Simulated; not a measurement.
# Sc₂In: a superstructure and its bands

Sc₂In, hexagonal, space group P6₃/mmc (No. 194), with a = 5.043 Å and c = 6.302 Å. The primitive cell is twice as large as that of a simpler lattice with three atoms a cell, if the elements that take turns on its sites are counted as one. Each dot is a state; its area is the share of a small-cell state that it holds at that k. Taken from an LDA calculation by the program (a plane-wave cutoff of 420 eV and 12 × 12 × 6 k-points). Zero is the Fermi level. Labels are those of the small cell's zone, taken as ideal.

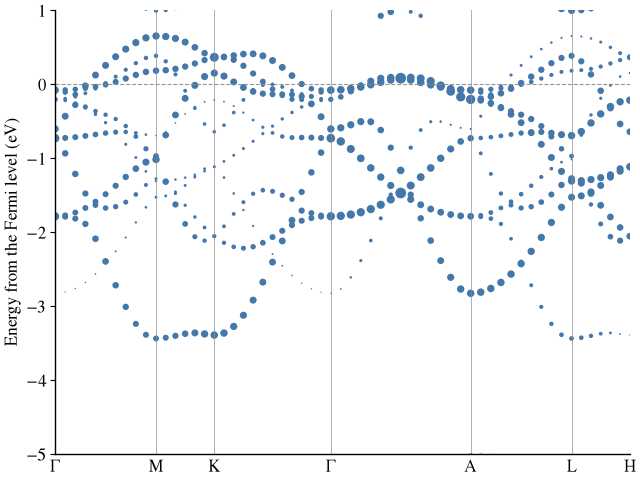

Between −5.0 eV and the Fermi level, 47 % of the weight lies in levels that hold at least 0.8 of a state (levels at one energy counted together), and 21 % in levels under half. Parts of the simple lattice's bands survive, others are split by the order. Deeper bands aren't counted, and may be mixed less or more.

At this cell the functional itself gives a pressure of −5 GPa. The run has no spin–orbit coupling, which matters for In. Whether Sc₂In takes this structure at room conditions isn't tested here.

Measured cost: 17 s on 4 threads of Intel Xeon Platinum 8488C (Sapphire Rapids), shared host (SCF, states at listed k-points, bands and DOS, LDA, Sc2In, 6 atoms, k-mesh 12×12×6, cutoff 420 eV, dense mesh 12×12×8).
